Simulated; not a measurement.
**Cu_Zn-H (0) in a 64-atom cell of ZnS (F-43m)**

One charge state (0) of a complex in ZnS (F-43m), run in a cell of 64 host atoms with 1 Cu put on a site of the host and 1 H added.

Program: an electronic-structure code. Level of theory: plane-wave PAW DFT, PBE; relaxation and single points of a defect supercell. Results are calculated unless marked as measured.

## 1. Starting point

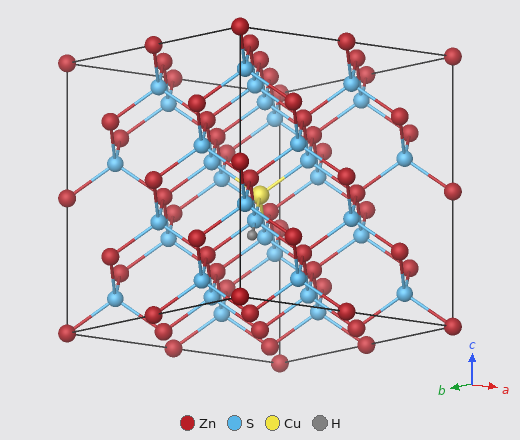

Start, viewed from a free direction; zinc red, sulfur blue, copper yellow, hydrogen grey. Bonds to atoms that aren't drawn are left out. Some periodic images of atoms are drawn too.

The cell holds 65 atoms: 31 Zn, 32 S, 1 Cu and 1 H. Cell: a = 10.887 Å, b = 10.887 Å, c = 10.887 Å, α = 90.0°, β = 90.0°, γ = 90.0°. It derives from ZnS (space group F-43m). Nearest the centre at fractional (0.500, 0.500, 0.500): Cu57 at 0.00 Å, S31 at 2.36 Å, S53 at 2.36 Å, S8 at 2.36 Å, S46 at 2.36 Å, H65 at 3.74 Å, Zn28 at 3.85 Å, Zn50 at 3.85 Å.

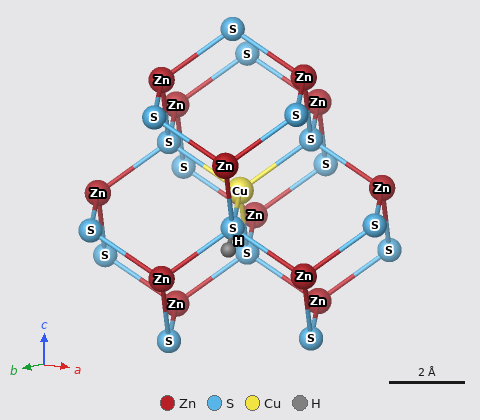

The atoms within 5 Å of the centre.

Screening for the image-charge correction: ε∞ = 5.95, ε0 = 9.38, from a response run on this crystal (DFPT, PBE) at that run's own cell.

The cell's shortest repeat is 10.9 Å.

## 2. Geometry, PBE

Random displacements of about 0.05 Å break the site symmetry at the start, so that the relaxation can reach a distorted minimum if there is one. Forces are taken at the zone centre alone.

The input, q0.relax_smeared/input.yaml:

```yaml
crystal:
  lattice:
    - [10.88705284, 0.0, 0.0]
    - [0.0, 0.0, -10.88705284]
    - [0.0, 10.88705284, 0.0]
  atoms:
    - { symbol: Zn, position: [0.0, 0.0, 0.0] }
    - { symbol: Zn, position: [0.0, 0.25, 0.25] }
    - { symbol: Zn, position: [0.25, 0.0, 0.25] }
    - { symbol: Zn, position: [0.25, 0.25, 0.0] }
    - { symbol: S, position: [0.125, 0.125, 0.375] }
    - { symbol: S, position: [0.125, 0.375, 0.125] }
    - { symbol: S, position: [0.375, 0.125, 0.125] }
    - { symbol: S, position: [0.375, 0.375, 0.375] }
    - { symbol: Zn, position: [0.0, 0.0, 0.5] }
    - { symbol: Zn, position: [0.0, 0.25, 0.75] }
    - { symbol: Zn, position: [0.25, 0.0, 0.75] }
    - { symbol: Zn, position: [0.25, 0.25, 0.5] }
    - { symbol: S, position: [0.125, 0.125, 0.875] }
    - { symbol: S, position: [0.125, 0.375, 0.625] }
    - { symbol: S, position: [0.375, 0.125, 0.625] }
    - { symbol: S, position: [0.375, 0.375, 0.875] }
    - { symbol: Zn, position: [0.0, 0.5, 0.0] }
    - { symbol: Zn, position: [0.0, 0.75, 0.25] }
    - { symbol: Zn, position: [0.25, 0.5, 0.25] }
    - { symbol: Zn, position: [0.25, 0.75, 0.0] }
    - { symbol: S, position: [0.125, 0.625, 0.375] }
    - { symbol: S, position: [0.125, 0.875, 0.125] }
    - { symbol: S, position: [0.375, 0.625, 0.125] }
    - { symbol: S, position: [0.375, 0.875, 0.375] }
    - { symbol: Zn, position: [0.0, 0.5, 0.5] }
    - { symbol: Zn, position: [0.0, 0.75, 0.75] }
    - { symbol: Zn, position: [0.25, 0.5, 0.75] }
    - { symbol: Zn, position: [0.25, 0.75, 0.5] }
    - { symbol: S, position: [0.125, 0.625, 0.875] }
    - { symbol: S, position: [0.125, 0.875, 0.625] }
    - { symbol: S, position: [0.375, 0.625, 0.625] }
    - { symbol: S, position: [0.375, 0.875, 0.875] }
    - { symbol: Zn, position: [0.5, 0.0, 0.0] }
    - { symbol: Zn, position: [0.5, 0.25, 0.25] }
    - { symbol: Zn, position: [0.75, 0.0, 0.25] }
    - { symbol: Zn, position: [0.75, 0.25, 0.0] }
    - { symbol: S, position: [0.625, 0.125, 0.375] }
    - { symbol: S, position: [0.625, 0.375, 0.125] }
    - { symbol: S, position: [0.875, 0.125, 0.125] }
    - { symbol: S, position: [0.875, 0.375, 0.375] }
    - { symbol: Zn, position: [0.5, 0.0, 0.5] }
    - { symbol: Zn, position: [0.5, 0.25, 0.75] }
    - { symbol: Zn, position: [0.75, 0.0, 0.75] }
    - { symbol: Zn, position: [0.75, 0.25, 0.5] }
    - { symbol: S, position: [0.625, 0.125, 0.875] }
    - { symbol: S, position: [0.625, 0.375, 0.625] }
    - { symbol: S, position: [0.875, 0.125, 0.625] }
    - { symbol: S, position: [0.875, 0.375, 0.875] }
    - { symbol: Zn, position: [0.5, 0.5, 0.0] }
    - { symbol: Zn, position: [0.5, 0.75, 0.25] }
    - { symbol: Zn, position: [0.75, 0.5, 0.25] }
    - { symbol: Zn, position: [0.75, 0.75, 0.0] }
    - { symbol: S, position: [0.625, 0.625, 0.375] }
    - { symbol: S, position: [0.625, 0.875, 0.125] }
    - { symbol: S, position: [0.875, 0.625, 0.125] }
    - { symbol: S, position: [0.875, 0.875, 0.375] }
    - { symbol: Cu, position: [0.5, 0.5, 0.5] }
    - { symbol: Zn, position: [0.5, 0.75, 0.75] }
    - { symbol: Zn, position: [0.75, 0.5, 0.75] }
    - { symbol: Zn, position: [0.75, 0.75, 0.5] }
    - { symbol: S, position: [0.625, 0.625, 0.875] }
    - { symbol: S, position: [0.625, 0.875, 0.625] }
    - { symbol: S, position: [0.875, 0.625, 0.625] }
    - { symbol: S, position: [0.875, 0.875, 0.875] }
    - { symbol: H, position: [0.301703, 0.301703, 0.301703] }
  host:
    repeats: [2, 2, 2]
    atoms:
      - { symbol: Zn, position: [0.0, 0.0, 0.0] }
      - { symbol: Zn, position: [0.0, 0.5, 0.5] }
      # ... 6 more atoms of the perfect host
basis:
  ecutwfc: 420
  xc_grid: 2
hamiltonian:
  xc: pbe
kpoints:
  mp_grid: { grid: [1, 1, 1] }
scf:
  occupations: { method: fermi_dirac, width: 0.01 }
  max_iter: 100
output:
  forces: true
  charged_corrections:
    epsilon: 5.95
    static_epsilon: 9.38
    defect_position: [0.5, 0.5, 0.5]
relax:
  f_tol: 0.01
  max_steps: 80
  random_displacement: { amplitude: 0.05, seed: 3334 }
checkpoint:
  write: "../q0.relax_smeared.run"
  compress: false
  write_wavefunctions: true
  write_every: 100000
```

Launch:

```
> dft run input.yaml --threads 4 --pin off --max-ram 7536MiB --backend cpu --events-out ev --progress --plain --runs-dir out
```

Numbers of over 12 decimals in the logs are rounded to 6 here.

Output:

```text
[... repeated set-up lines and file paths are left out, and long positions are rounded to six places ...]
Engine: dft, aarch64-unknown-linux-gnu
Pseudopotentials: kind: paw
Pseudopotential: Zn, paw, valence charge 12, recommended cutoff 420 eV (normal), Zn.paw
Pseudopotential: S, paw, valence charge 6, recommended cutoff 420 eV (normal), S.paw
Pseudopotential: Cu, paw, valence charge 19, recommended cutoff 420 eV (normal), Cu.paw
Pseudopotential: H, paw, valence charge 1, recommended cutoff 420 eV (normal), H.paw
Functional definition: PBE
  parameter kappa = 0.804
  parameter beta = 0.066725
  exchange = pbe_x(kappa = kappa, mu = beta*pi^2/3)
  correlation = pbe_c(beta = beta)
Crystal: 65 atoms, lattice volume = 1290.420 Å³
Basis set: ecut = 420 eV, 25269 PW (Γ), exchange–correlation on 150×150×150 points (8 copies of the dense FFT grid, shifted against one another)
Bands: 357, of which v1, the nominal top of the filled ones, is band 292 counted from 1 (291 counted from 0)
Symmetry: 1 space group operations
k-points: 1
Non-local potential: Zn, projectors of the file, l = 0: 2, l = 1: 2, l = 2: 3, l = 3: 1
Non-local potential: S, projectors of the file, l = 0: 2, l = 1: 2, l = 2: 2
Non-local potential: Cu, projectors of the file, l = 0: 3, l = 1: 2, l = 2: 3, l = 3: 1
Non-local potential: H, projectors of the file, l = 0: 2, l = 1: 1
PAW form: soft (Blöchl's): semilocal exchange-correlation on the pseudo side does not see the compensation charge
PAW one-centre angular grid: Zn, 590 points (default); XC on 64 Gauss nodes
PAW one-centre angular grid: S, 110 points (default); XC on 64 Gauss nodes
PAW one-centre angular grid: Cu, 590 points (default); XC on 64 Gauss nodes
PAW one-centre angular grid: H, 110 points (default); XC on 64 Gauss nodes
Initial density: superposition of atomic densities (neutral atoms: chi_scale 0, normalization atom), corrected by the library's trained network
Initial wavefunctions: pseudopotential atomic-orbital guess
Functional: x = pbe(κ = 0.804, μ = 0.219515), c = pbe(β = 0.066725)
SCF iter   1: F=—  HF=-138444.820556 eV  |F-HF|=—  |Δ(HF+E_count)|=         —  Δρ=1.12e-3  dr2=2.88e-2  ethr=1.77e-3  ⟨swp⟩=5.0  Hψ=1377  notcnv=0  defer=32
preconditioner: auto → Resta (q_TF=auto, 2.391 Å⁻¹)  ε∞=6.5  [insulator: Δε(μ)=1.494 eV  Ē_g=10.552 eV  σ=0.010 eV  W_gap=1.00  n_scr=304 (ndim 8)  ℏωp=24.8 eV  f_vac=0.032  D(μ)=0.00/eV (n_scr^D=0)  ε∞_Penn≈6.5]
SCF iter   2: F=—  HF=-138444.820363 eV  |F-HF|=—  |Δ(HF+E_count)|=   1.93e-4  Δρ=6.32e-4  dr2=6.96e-3  ethr=4.94e-6  ⟨swp⟩=3.0  Hψ=720  notcnv=0  defer=56
SCF iter   3: F=—  HF=-138444.822704 eV  |F-HF|=—  |Δ(HF+E_count)|=   2.34e-3  Δρ=1.02e-3  dr2=9.36e-3  ethr=1.19e-6  ⟨swp⟩=2.0  Hψ=602  notcnv=0  defer=56
SCF iter   4: F=—  HF=-138444.820985 eV  |F-HF|=—  |Δ(HF+E_count)|=   1.72e-3  Δρ=2.28e-4  dr2=6.37e-4  ethr=1.19e-6  ⟨swp⟩=2.0  Hψ=602  notcnv=0  defer=56
SCF iter   5: F=—  HF=-138444.820865 eV  |F-HF|=—  |Δ(HF+E_count)|=   1.20e-4  Δρ=8.28e-5  dr2=1.21e-4  ethr=1.09e-7  ⟨swp⟩=2.0  Hψ=593  notcnv=0  defer=56
SCF iter   6: F=—  HF=-138444.820901 eV  |F-HF|=—  |Δ(HF+E_count)|=   3.59e-5  Δρ=3.96e-5  dr2=1.85e-5  ethr=2.07e-8  ⟨swp⟩=2.0  Hψ=589  notcnv=0  defer=56
SCF iter   7: F=—  HF=-138444.820907 eV  |F-HF|=—  |Δ(HF+E_count)|=   6.59e-6  Δρ=2.25e-5  dr2=5.45e-6  ethr=3.17e-9  ⟨swp⟩=2.0  Hψ=557  notcnv=0  defer=56
SCF iter   8: F=-138444.820915 eV  HF=-138444.820914 eV  |F-HF|=2.33e-7  |Δ(HF+E_count)|=   7.31e-6  Δρ=3.47e-6  dr2=1.36e-7  ethr=4.28e-10  ⟨swp⟩=4.0  Hψ=1237  notcnv=0
SCF 1 converged in 8 iterations: F = -138444.820915 eV  dr2 = 1.36e-7
  greatest PAW one-centre occupation: 1.000 electrons in one spin orbital (limit 2), on the Cu atom at site 56 (counted from 0), in its partial waves of l = 0
relax step   1: F+E_penalty+E_count = -138444.82091468 eV  Δ(F+E_penalty+E_count) = +0.000e0 eV  max|allowed force component| = 9.144e-1 eV/Å  Δτ_max = 0.0000 Å  (8 SCF iters, dr2 threshold 2.50e-6 eV, accepted)
[... the SCF cycles and remarks between the steps are left out from here to the last step ...]
relax step   2: F+E_penalty+E_count = -138445.58435290 eV  Δ(F+E_penalty+E_count) = -7.634e-1 eV  max|allowed force component| = 5.398e-1 eV/Å  Δτ_max = 0.0970 Å  (7 SCF iters, dr2 threshold 5.23e-5 eV, accepted)
relax step   3: F+E_penalty+E_count = -138445.90228019 eV  Δ(F+E_penalty+E_count) = -3.179e-1 eV  max|allowed force component| = 3.321e-1 eV/Å  Δτ_max = 0.1250 Å  (7 SCF iters, dr2 threshold 1.82e-5 eV, accepted)
relax step   4: F+E_penalty+E_count = -138445.95731878 eV  Δ(F+E_penalty+E_count) = -5.504e-2 eV  max|allowed force component| = 2.673e-1 eV/Å  Δτ_max = 0.0862 Å  (5 SCF iters, dr2 threshold 3.84e-5 eV, accepted)
relax step   5: F+E_penalty+E_count = -138446.05804605 eV  Δ(F+E_penalty+E_count) = -1.007e-1 eV  max|allowed force component| = 1.573e-1 eV/Å  Δτ_max = 0.1925 Å  (7 SCF iters, dr2 threshold 2.71e-5 eV, accepted)
relax step   6: F+E_penalty+E_count = -138446.09749764 eV  Δ(F+E_penalty+E_count) = -3.945e-2 eV  max|allowed force component| = 1.156e-1 eV/Å  Δτ_max = 0.1950 Å  (8 SCF iters, dr2 threshold 8.58e-6 eV, accepted)
relax step   7: F+E_penalty+E_count = -138446.10286656 eV  Δ(F+E_penalty+E_count) = -5.369e-3 eV  max|allowed force component| = 4.031e-2 eV/Å  Δτ_max = 0.0686 Å  (6 SCF iters, dr2 threshold 4.63e-6 eV, accepted)
relax step   8: F+E_penalty+E_count = -138446.10380548 eV  Δ(F+E_penalty+E_count) = -9.389e-4 eV  max|allowed force component| = 2.323e-2 eV/Å  Δτ_max = 0.0229 Å  (7 SCF iters, dr2 threshold 1.98e-7 eV, accepted)
SCF iter   1: F=—  HF=-138446.104829 eV  |F-HF|=—  |Δ(HF+E_count)|=         —  Δρ=4.73e-5  dr2=1.51e-5  ethr=2.50e-8  ⟨swp⟩=5.0  Hψ=1089  notcnv=0  defer=56
SCF iter   2: F=—  HF=-138446.103850 eV  |F-HF|=—  |Δ(HF+E_count)|=   9.79e-4  Δρ=2.36e-5  dr2=3.63e-6  ethr=2.59e-9  ⟨swp⟩=2.0  Hψ=662  notcnv=0  defer=56
SCF iter   3: F=—  HF=-138446.103849 eV  |F-HF|=—  |Δ(HF+E_count)|=   7.08e-7  Δρ=4.60e-6  dr2=2.22e-7  ethr=6.21e-10  ⟨swp⟩=3.0  Hψ=593  notcnv=0  defer=56
SCF iter   4: F=—  HF=-138446.103849 eV  |F-HF|=—  |Δ(HF+E_count)|=   6.66e-8  Δρ=6.82e-6  dr2=4.06e-7  ethr=1.71e-11  ⟨swp⟩=5.0  Hψ=1528  notcnv=0
SCF iter   5: F=-138446.103849 eV  HF=-138446.103849 eV  |F-HF|=9.38e-8  |Δ(HF+E_count)|=   7.86e-8  Δρ=2.97e-6  dr2=7.24e-8  ethr=1.71e-11  ⟨swp⟩=3.0  Hψ=1535  notcnv=0
SCF 9 converged in 5 iterations: F = -138446.103849 eV  dr2 = 7.24e-8
relax step   9: F+E_penalty+E_count = -138446.10384883 eV  Δ(F+E_penalty+E_count) = -4.335e-5 eV  max|allowed force component| = 1.938e-3 eV/Å  Δτ_max = 0.0009 Å  (5 SCF iters, accepted)
NSCF: frozen V_eff on 1 k-points
the band table was solved once a step of the walk had ended and its energy, with any forces and stress, was formed, with the checks that follow a solve (1349 applications of the Hamiltonian). They found nothing against the state; [...]
SCF converged after 5 iterations
Free energy (F): -138446.103849 eV
Harris-Foulkes:  -138446.103849 eV  (|F-HF|=9.38e-8)
Internal energy: -138446.103849 eV  (E = F + TS)
E sigma→0 (E₀):  -138446.103849 eV
Fermi energy:    6.853954 eV
--- Per-component energies (eV) ---
  E_band       = -473.850356
  E_kinetic    = 7804.738493
  E_local      = -70105.684825  (includes V_loc(G=0)·N_el)
  E_nonlocal   = 20359.491209
  E_hartree    = 29479.327465
  E_xc         = -7454.620159
  E_vxc        = -4530.768153  (∫ρ·V_xc dr)
  E_paw        = -77564.985347  (= ΣΔE_a)
  E_vpaw       = -12960.250385  (= ΣTr[D̂ρ^β])
  E_aug_tail   = -0.011727  (compensation charges beyond the density's cutoff)
  E_ewald      = -40964.358958
  E_smearing   = -0.000000  (= −TS)
  E_closure    = 0.000000  (closes the sum)
  Σ components = -138446.103849   (vs F -138446.103849, Δ=0.00e0)
--- Forces (eV/Å), atoms counted from 1 ---
  atom   1  Zn     0.00006312     0.00008468    -0.00006307
  atom   2  Zn     0.00041146     0.00007893    -0.00010586
  [... 5 atoms left out ...]
  atom   8  S      0.00193776     0.00187813    -0.00187575
  [... 3 atoms left out ...]
  atom  12  Zn     0.00026904    -0.00110295    -0.00027512
  [... 6 atoms left out ...]
  atom  19  Zn     0.00040735     0.00026171     0.00109082
  [... 11 atoms left out ...]
  atom  31  S      0.00009308     0.00032498    -0.00029813
  [... 2 atoms left out ...]
  atom  34  Zn    -0.00107183     0.00029853    -0.00046301
  [... 9 atoms left out ...]
  atom  44  Zn     0.00015700    -0.00021232    -0.00003055
  [... 1 atom left out ...]
  atom  46  S      0.00035429     0.00040668     0.00001462
  [... 6 atoms left out ...]
  atom  53  S      0.00042602    -0.00001191    -0.00047315
  [... 3 atoms left out ...]
  atom  57  Cu    -0.00035227    -0.00022290     0.00025161
  [... 7 atoms left out ...]
  atom  65  H     -0.00182993    -0.00186788     0.00182433
  max |Σ_I F_I| component: 4.57e-6 eV/Å
--- Band table (eV) ---
  k-point 0: bands = ["-104.7938", "-62.2363", "-62.1730", "-62.1730", [... 349 left out ...] "12.2847", "12.4140", "12.4422", "12.4422"]
--- Relaxed structure (9 steps of the walk, 9 accepted, 0 SCFs on fresh bases) ---
  F+E_penalty+E_count = -138446.10384883 eV   max|allowed force component| = 1.938e-3 eV/Å
  atoms:
    - { symbol: Zn, position: [-0.000117, 0.000537, 0.000239] }
    - { symbol: Zn, position: [-0.001114, 0.251221, 0.250922] }
    [... 5 atoms left out ...]
    - { symbol: S, position: [0.356281, 0.356936, 0.356637] }
    [... 3 atoms left out ...]
    - { symbol: Zn, position: [0.242188, 0.242842, 0.513356] }
    [... 6 atoms left out ...]
    - { symbol: Zn, position: [0.242185, 0.513653, 0.242543] }
    [... 11 atoms left out ...]
    - { symbol: S, position: [0.373915, 0.625051, 0.624752] }
    [... 2 atoms left out ...]
    - { symbol: Zn, position: [0.512998, 0.242837, 0.242542] }
    [... 9 atoms left out ...]
    - { symbol: Zn, position: [0.750636, 0.252875, 0.502803] }
    [... 1 atom left out ...]
    - { symbol: S, position: [0.624395, 0.374569, 0.624750] }
    [... 6 atoms left out ...]
    - { symbol: S, position: [0.624393, 0.625048, 0.374269] }
    [... 3 atoms left out ...]
    - { symbol: Cu, position: [0.530599, 0.531254, 0.530955] }
    [... 7 atoms left out ...]
    - { symbol: H, position: [0.284371, 0.285025, 0.284731] }
```

The job ended after 1.7 min (4 threads of Arm Neoverse V2, shared host; peak memory 1.7 GiB).

Step by step:

```tsv
step	energy less that of the first step (eV)	largest force component (eV/Å)
1	0.0000	0.9144
2	-0.7634	0.5398
3	-1.0814	0.3321
4	-1.1364	0.2673
5	-1.2371	0.1573
6	-1.2766	0.1156
7	-1.2820	0.0403
8	-1.2829	0.0232
9	-1.2829	0.0019
```

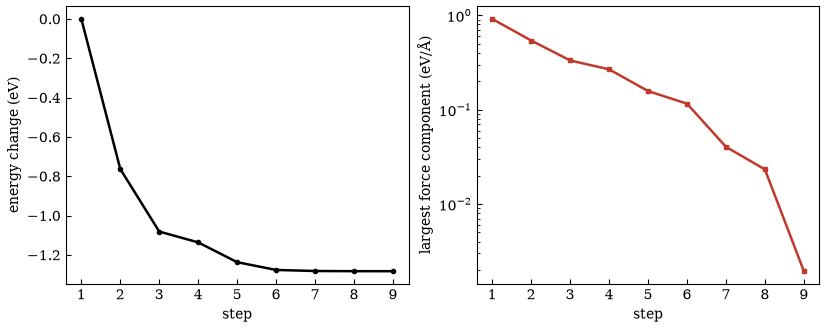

Energy and largest force along the relaxation.

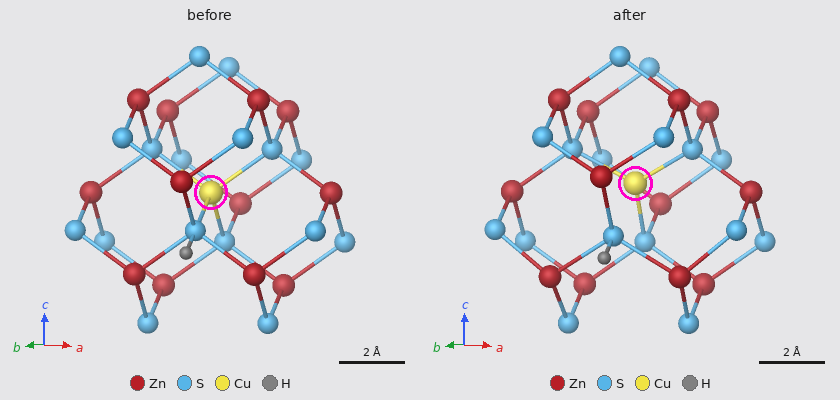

Before and after: the atoms that start within 5 Å of the centre. Cu57, which moves most, is ringed if it is among them.

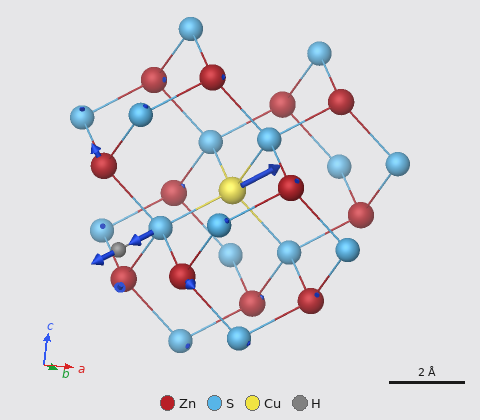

Displacements in the relaxation from the typed sites near the centre, exaggerated, the mean shift taken out; the longest in the cell stands for 0.58 Å.

The atoms that moved most (Å, from the sites as typed, ahead of the random displacement, the mean shift of all atoms taken out):

```tsv
atom	dx	dy	dz	length
Cu57	0.334	0.334	-0.334	0.578
S8	-0.203	-0.203	0.203	0.352
H65	-0.188	-0.188	0.188	0.326
Zn34	0.142	-0.084	0.084	0.186
Zn19	-0.084	-0.084	-0.142	0.186
Zn12	-0.084	0.142	0.084	0.186
Zn27	0.025	0.008	-0.027	0.038
Zn42	0.027	0.008	-0.025	0.038
```

The largest force component ends at 0.0019 eV/Å, within the tolerance of 0.01 eV/Å. The energy fell by 1.28 eV, counted from the randomly displaced start.

Neighbours of the ideal centre at the end:

```tsv
atom	distance (Å)
Cu57	0.583
S46	2.354
S53	2.358
S31	2.363
S8	2.704
Zn59	3.822
Zn60	3.824
Zn58	3.827
Zn44	3.832
Zn51	3.834
Zn42	3.835
Zn50	3.839
Zn27	3.840
Zn28	3.842
```

Neighbours of the added atoms: H65: S8 1.36, Zn12 2.57, Zn19 2.57 Å.

[end of part 1 of 2]

[Logs are printed without paths, hosts, clocks, repeated set-up lines and the standing remarks that a program may print on its own settings, such as how far it seeks lower states.]

[Hosts, paths, dates, database ids (printed as entryN), source tags and the programs' standing remarks are cut or masked in the printed files.]

[A defect's name tells the site on which it was built; relaxed atoms can leave that site.]

[For some hosts the program warned that the k-mesh of the response run may be too coarse for force constants and the static dielectric constant; such warnings are not shown here.]
